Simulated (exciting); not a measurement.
# The N K edge of TiNCl, electron and core hole interacting

TiNCl, orthorhombic, space group Pmmn (No. 59), a = 3.258 Å, b = 3.937 Å and c = 7.803 Å. The absorbing N atom has four Ti at 2.01 Å as nearest neighbours. The N K edge comes from the Bethe–Salpeter equation on LDA bands in exciting, an all-electron program, with 45 empty bands on 4 × 4 × 2 k-points and a Lorentzian half width of 0.45 eV. One curve leaves out the interaction between the excited electron and the core hole.

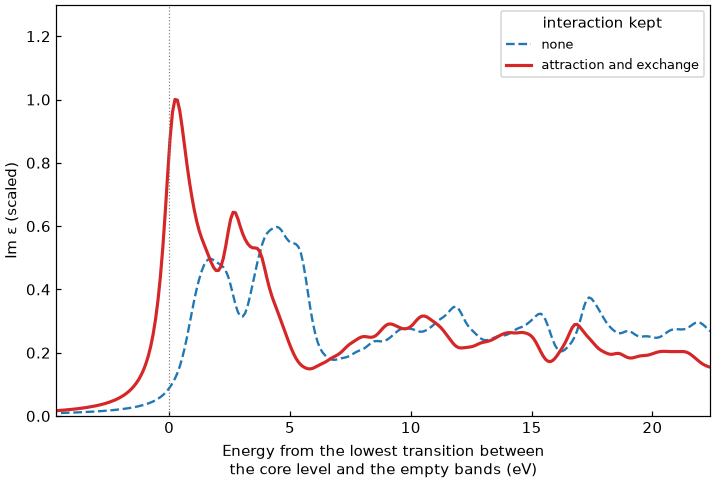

In the range drawn the curve without any interaction is highest at 4.4 eV, the one with the full interaction at 0.3 eV. Of the absorption drawn, the part below 3 eV rises from 17 to 35 %: the attraction between the electron and the hole moves weight down. The first bright line lies within 0.1 eV of the plot's zero. On 32 k-points such energies aren't converged. With 32 k-points the small features at higher energy aren't all real. The computed onset is no measured edge energy, so only energy differences are shown.

Wall times in the study that this comes from, which may hold more runs than are used here (exciting, LDA, LAPW, TiNCl, 6 atoms), on shared hosts:

| run | k-mesh | empty bands | hardware | runs | wall time |
| --- | --- | --- | --- | --- | --- |
| SCF | 5×4×2 | – | 4 MPI ranks of Arm Neoverse V1 | 2 | 3.6 to 3.9 min each |
| core-level BSE | 4×4×2 | 45 | 4 MPI ranks of Arm Neoverse V1 | 1 | 22 min |
| independent-particle core spectrum, from stored matrix elements | 4×4×2 | 45 | 4 threads of Arm Neoverse V1 | 1 | 1.5 s |

Each time is that of one step. Some steps read the files of earlier runs, which need not all be listed here.
